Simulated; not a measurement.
# Si2BH7: a spread of methods and bases

Aim: run Si2BH7 under a spread of inputs, and see what each costs and gives.

Computed with an electronic-structure code, Gaussian basis. Level: the settings change from run to run.

### 1 The molecule

The geometry comes from an earlier relaxation with PBE0-D4 in a triple-zeta def2 set; it is a stationary point, not always the lowest conformer.

SMILES `[SiH3]B[SiH3]`, 10 atoms, charge 0, spin multiplicity 1.

Atoms are counted from 1 here; the program's logs count them from 0.

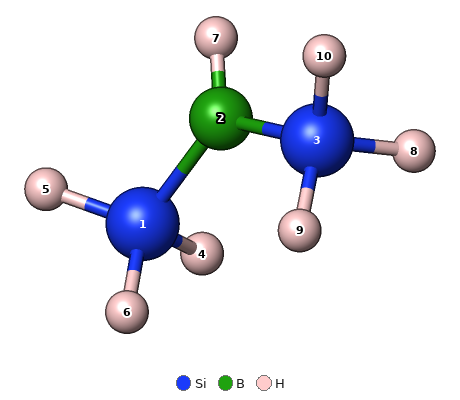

The structure; silicon blue, boron green, hydrogen pink; atoms are numbered from 1 in the order of the file.

### 2 SVWN5/ANO-RCC-VTZP

Input file in.yaml:

```yaml
crystal:
  periodic: [false, false, false]
  atoms:
    - {symbol: Si, position_ang: [-1.227908, 1.011641, -0.794536]}
    - {symbol: B, position_ang: [0.497432, 0.009617, -0.588293]}
    - {symbol: Si, position_ang: [1.087800, -0.927564, 1.084188]}
    - {symbol: H, position_ang: [-2.189943, 0.011111, -1.351175]}
    - {symbol: H, position_ang: [-1.137667, 2.140774, -1.761275]}
    - {symbol: H, position_ang: [-1.792518, 1.523651, 0.483223]}
    - {symbol: H, position_ang: [1.170717, -0.137731, -1.568434]}
    - {symbol: H, position_ang: [0.633577, -2.342354, 0.916393]}
    - {symbol: H, position_ang: [0.474058, -0.397130, 2.331383]}
    - {symbol: H, position_ang: [2.567552, -0.943214, 1.251626]}
basis:
  gaussian: {orbitals: ANO-RCC-VTZP}
hamiltonian: {xc: {name: SVWN5}}
```

Launch:

```console
> dft run in.yaml --threads 2 --pin off --events-out ev --progress --plain --max-ram 4352MiB
```

Standard output:

```text
Functional definition: SVWN5
  name "SVWN5"
  cite "Dirac, Proc. Camb. Phil. Soc. 26, 376 (1930) doi:10.1017/S0305004100016108"
  cite "Slater, Phys. Rev. 81, 385 (1951) doi:10.1103/PhysRev.81.385"
  cite "Vosko, Wilk & Nusair, Can. J. Phys. 58, 1200 (1980) doi:10.1139/p80-159"
  exchange = slater_x
  correlation = vwn5_c
1371 factors; their error is unknown
mean field evaluation 1: about -16502.0578 eV, gradient 2.7e1 eV
mean field evaluation 2: about -16502.6077 eV, gradient 2.5e1 eV
mean field evaluation 4: about -16504.9341 eV, gradient 1.7e0 eV
mean field evaluation 8: about -16504.9446 eV, gradient 3.1e-2 eV
mean field evaluation 16: about -16504.9115 eV, gradient 2.2e-5 eV
mean field -16504.91147007 eV, -606.5443090944 hartree, gradient 2.2e-5 eV, S^2 0.000000; 0 other end points of the search recorded, 0 dependent functions left out
reference -16504.91151561 eV, -606.5443107679 hartree; 20, 20 occupied and 176, 176 virtual orbitals, 1371 factors
Total energy: -16504.91151561 eV, -606.5443107679 hartree
Relativity: scalar
```

Run time: 3.8 s. Hardware: 2 threads of Intel Xeon Platinum 8375C at 2.90GHz, shared host; peak memory 0.3 GiB.

### 3 wB97X-V/aug-pcseg-2

Options: atoms shaken by 0.08 Å.

Input file in.yaml:

```yaml
crystal:
  periodic: [false, false, false]
  atoms:
    - {symbol: Si, position_ang: [-1.266302, 1.006679, -0.734685]}
    - {symbol: B, position_ang: [0.529790, 0.024189, -0.684406]}
    - {symbol: Si, position_ang: [1.058932, -1.044800, 1.027993]}
    - {symbol: H, position_ang: [-2.162501, 0.052130, -1.281698]}
    - {symbol: H, position_ang: [-1.130776, 2.209017, -1.794876]}
    - {symbol: H, position_ang: [-1.935548, 1.670614, 0.547715]}
    - {symbol: H, position_ang: [1.143905, -0.216146, -1.390400]}
    - {symbol: H, position_ang: [0.805472, -2.433718, 1.028810]}
    - {symbol: H, position_ang: [0.272955, -0.420651, 2.309664]}
    - {symbol: H, position_ang: [2.653491, -0.905124, 1.317163]}
basis:
  gaussian: {orbitals: aug-pcseg-2}
hamiltonian: {xc: {name: wB97X-V}}
output: {forces: true}
```

Launched as before.

Standard output, cut to the lines that bear on the results:

```text
Functional definition: wB97X-V
  name "wB97X-V"
  cite "Mardirossian & Head-Gordon, Phys. Chem. Chem. Phys. 16, 9904 (2014) doi:10.1039/C3CP54374A"
  cite "Becke, J. Chem. Phys. 107, 8554 (1997) doi:10.1063/1.475007"
  cite "Vydrov & Van Voorhis, J. Chem. Phys. 133, 244103 (2010) doi:10.1063/1.3521275"
[...]
      + integral(e_c_pw_opposite_spin*poly(b97_u_opposite, cos0, cos1)) + vv10(b, c)
1309 factors; their error is unknown
618 factors; integrals over basis functions are off by at most 3.5e-5 eV
[...]
mean field -16540.66383423 eV, -607.8581842433 hartree, gradient 2.7e-5 eV, S^2 0.000000; 0 other end points of the search recorded, 0 dependent functions left out
[...]
reference -16540.66383074 eV, -607.8581841150 hartree; 20, 20 occupied and 287, 287 virtual orbitals, 1309 factors
Total energy: -16540.66383074 eV, -607.8581841150 hartree
Atom 0 at    -1.266302     1.006679    -0.734685 Å, force     1.012118     2.951085    -0.061661 eV/Å
Atom 1 at     0.529790     0.024189    -0.684406 Å, force    -6.459818     1.284260     8.561279 eV/Å
Atom 2 at     1.058932    -1.044800     1.027993 Å, force     0.981988     2.975342     1.755421 eV/Å
Atom 3 at    -2.162501     0.052130    -1.281698 Å, force    -0.948975    -0.973521    -0.480258 eV/Å
Atom 4 at    -1.130776     2.209017    -1.794876 Å, force    -0.275989    -1.204170     1.074182 eV/Å
Atom 5 at    -1.935548     1.670614     0.547715 Å, force     0.907523    -0.880807    -1.088810 eV/Å
Atom 6 at     1.143905    -0.216146    -1.390400 Å, force     6.010672    -1.807579    -7.795627 eV/Å
Atom 7 at     0.805472    -2.433718     1.028810 Å, force    -0.404977    -1.496785    -0.251221 eV/Å
Atom 8 at     0.272955    -0.420651     2.309664 Å, force     0.964399    -0.776693    -1.368467 eV/Å
Atom 9 at     2.653491    -0.905124     1.317163 Å, force    -1.786941    -0.071133    -0.344838 eV/Å
Dipole moment:     0.025243    -0.073951    -0.156591 e Å
```

It took 30 s on 2 threads of Intel Xeon Platinum 8375C at 2.90GHz, shared host; peak memory 1.4 GiB.

Largest force 10.802 eV/Å, dipole 0.84 D.

### 4 B3LYP5/cc-pVTZ

Options: a point charge of 1.00 e beside it.

Input file in.yaml:

```yaml
crystal:
  periodic: [false, false, false]
  atoms:
    - {symbol: Si, position_ang: [-1.227908, 1.011641, -0.794536]}
    - {symbol: B, position_ang: [0.497432, 0.009617, -0.588293]}
    - {symbol: Si, position_ang: [1.087800, -0.927564, 1.084188]}
    - {symbol: H, position_ang: [-2.189943, 0.011111, -1.351175]}
    - {symbol: H, position_ang: [-1.137667, 2.140774, -1.761275]}
    - {symbol: H, position_ang: [-1.792518, 1.523651, 0.483223]}
    - {symbol: H, position_ang: [1.170717, -0.137731, -1.568434]}
    - {symbol: H, position_ang: [0.633577, -2.342354, 0.916393]}
    - {symbol: H, position_ang: [0.474058, -0.397130, 2.331383]}
    - {symbol: H, position_ang: [2.567552, -0.943214, 1.251626]}
basis:
  gaussian: {orbitals: cc-pVTZ, point_charges: [{charge: 1.00, position_ang: [7.167, -0.731, 0.773]}]}
hamiltonian: {xc: {name: B3LYP5}}
output: {forces: true}
```

Launched as before.

Standard output, cut to the lines that bear on the results:

```text
Functional definition: B3LYP5
  name "B3LYP5"
  cite "Stephens, Devlin, Chabalowski & Frisch, J. Phys. Chem. 98, 11623 (1994) doi:10.1021/j100096a001"
  cite "Becke, Phys. Rev. A 38, 3098 (1988) doi:10.1103/PhysRevA.38.3098"
  cite "Lee, Yang & Parr, Phys. Rev. B 37, 785 (1988) doi:10.1103/PhysRevB.37.785"
  cite "Vosko, Wilk & Nusair, Can. J. Phys. 58, 1200 (1980) doi:10.1139/p80-159"
[...]
1200 factors; their error is unknown
[...]
mean field -16542.39239259 eV, -607.9217075915 hartree, gradient 3.7e-5 eV, S^2 0.000000; 0 other end points of the search recorded, 0 dependent functions left out
[...]
reference -16542.39268969 eV, -607.9217185096 hartree; 20, 20 occupied and 176, 176 virtual orbitals, 1200 factors
Total energy: -16542.39268969 eV, -607.9217185096 hartree
Atom 0 at    -1.227908     1.011641    -0.794536 Å, force    -0.256194     0.106917    -0.046940 eV/Å
Atom 1 at     0.497432     0.009617    -0.588293 Å, force     0.124546     0.011877    -0.180288 eV/Å
Atom 2 at     1.087800    -0.927564     1.084188 Å, force    -0.309262    -0.058149     0.059682 eV/Å
Atom 3 at    -2.189943     0.011111    -1.351175 Å, force     0.049178     0.010815     0.015720 eV/Å
Atom 4 at    -1.137667     2.140774    -1.761275 Å, force     0.046126    -0.046002     0.030086 eV/Å
Atom 5 at    -1.792518     1.523651     0.483223 Å, force     0.052967    -0.028191    -0.026967 eV/Å
Atom 6 at     1.170717    -0.137731    -1.568434 Å, force    -0.042027     0.025430     0.090915 eV/Å
Atom 7 at     0.633577    -2.342354     0.916393 Å, force     0.094677     0.023747     0.031153 eV/Å
Atom 8 at     0.474058    -0.397130     2.331383 Å, force     0.120282    -0.022799    -0.016053 eV/Å
Atom 9 at     2.567552    -0.943214     1.251626 Å, force     0.156024    -0.015093     0.035633 eV/Å
Dipole moment:    -0.186686     0.076646    -0.087759 e Å
```

It took 4.8 s on 2 threads of Intel Xeon Platinum 8375C at 2.90GHz, shared host; peak memory 0.44 GiB.

Largest force 0.320 eV/Å, dipole 1.06 D.

### 5 wB97X/def2-TZVPD

Options: charge +1, multiplicity 2, high accuracy.

in.yaml: that of step 4 with these lines changed.

```diff
@@ -14,4 +14,6 @@
 basis:
-  gaussian: {orbitals: cc-pVTZ, point_charges: [{charge: 1.00, position_ang: [7.167, -0.731, 0.773]}]}
-hamiltonian: {xc: {name: B3LYP5}}
-output: {forces: true}
+  gaussian: {orbitals: def2-TZVPD}
+total_charge: 1
+magnetization: {spin_polarized: true, initial_magnetization: 1}
+hamiltonian: {xc: {name: wB97X}}
+accuracy: high
```

Launched as before.

Standard output, cut to the lines that bear on the results:

```text
Functional definition: wB97X
  name "wB97X"
  cite "Chai & Head-Gordon, J. Chem. Phys. 128, 084106 (2008) doi:10.1063/1.2834918"
  cite "Becke, J. Chem. Phys. 107, 8554 (1997) doi:10.1063/1.475007"
[...]
  # The coefficients of nought are those of the uniform gas.
[...]
      + exact_x_lr(omega)
[...]
      + integral(e_c_pw_opposite_spin*poly(b97_u_opposite, 1, cos1, cos2, cos3, cos4))
3222 factors; integrals over basis functions are off by at most 4.0e-9 eV
659 factors; integrals over basis functions are off by at most 2.4e-9 eV
[...]
mean field -16534.32696664 eV, -607.6253086548 hartree, gradient 9.7e-8 eV, S^2 0.757491; 2 other end points of the search recorded, 0 dependent functions left out
reference -16534.32696196 eV, -607.6253084827 hartree; 20, 19 occupied and 166, 167 virtual orbitals, 3222 factors
Total energy: -16534.32696196 eV, -607.6253084827 hartree
```

It took 73 s on 2 threads of Intel Xeon Platinum 8375C at 2.90GHz, shared host; peak memory 1.9 GiB.

⟨S²⟩ 0.757.

### 6 PBEsol/6-31++G**

This run has atoms shaken by 0.15 Å, a point charge of 2.00 e beside it, D4 dispersion.

Input file in.yaml:

```yaml
crystal:
  periodic: [false, false, false]
  atoms:
    - {symbol: Si, position_ang: [-1.403429, 1.340999, -0.690784]}
    - {symbol: B, position_ang: [0.608310, -0.084141, -0.686090]}
    - {symbol: Si, position_ang: [1.185059, -0.635893, 0.959752]}
    - {symbol: H, position_ang: [-2.180456, 0.024636, -1.512734]}
    - {symbol: H, position_ang: [-1.111113, 2.195053, -1.683853]}
    - {symbol: H, position_ang: [-1.942288, 1.581113, 0.206481]}
    - {symbol: H, position_ang: [1.142836, -0.248936, -1.872852]}
    - {symbol: H, position_ang: [0.647369, -2.547874, 1.010610]}
    - {symbol: H, position_ang: [0.556681, -0.451475, 2.380528]}
    - {symbol: H, position_ang: [2.461649, -0.892722, 1.343131]}
basis:
  gaussian: {orbitals: "6-31++G**", point_charges: [{charge: 2.00, position_ang: [5.391, 0.645, 0.063]}]}
hamiltonian: {xc: {name: PBEsol}, dispersion: d4}
```

Launched as before.

Standard output:

```text
Functional definition: PBEsol
  name "PBEsol"
  cite "Perdew et al., Phys. Rev. Lett. 100, 136406 (2008) doi:10.1103/PhysRevLett.100.136406"
  cite "Perdew, Burke & Ernzerhof, Phys. Rev. Lett. 77, 3865 (1996) doi:10.1103/PhysRevLett.77.3865"
  parent pbesol
  exchange = pbesol_x
  correlation = pbesol_c
1081 factors; their error is unknown
mean field evaluation 1: about -16487.3419 eV, gradient 3.8e1 eV
mean field evaluation 2: about -16462.7172 eV, gradient 6.7e1 eV
mean field evaluation 4: about -16493.3023 eV, gradient 7.3e0 eV
mean field evaluation 8: about -16492.3645 eV, gradient 1.2e1 eV
mean field evaluation 16: about -16493.5303 eV, gradient 7.9e-4 eV
mean field evaluation 32: about -16493.3505 eV, gradient 2.6e0 eV
mean field -16493.53030455 eV, -606.1260589758 hartree, gradient 2.0e-5 eV, S^2 0.000000; 3 other end points of the search recorded, 0 dependent functions left out
reference -16493.53040033 eV, -606.1260624958 hartree; 20, 20 occupied and 87, 87 virtual orbitals, 1081 factors
Total energy: -16493.61334563 eV, -606.1291106793 hartree
```

Run time: 4 s. Hardware: 2 threads of Intel Xeon Platinum 8375C at 2.90GHz, shared host.

(Continued in part 2 of 2.)
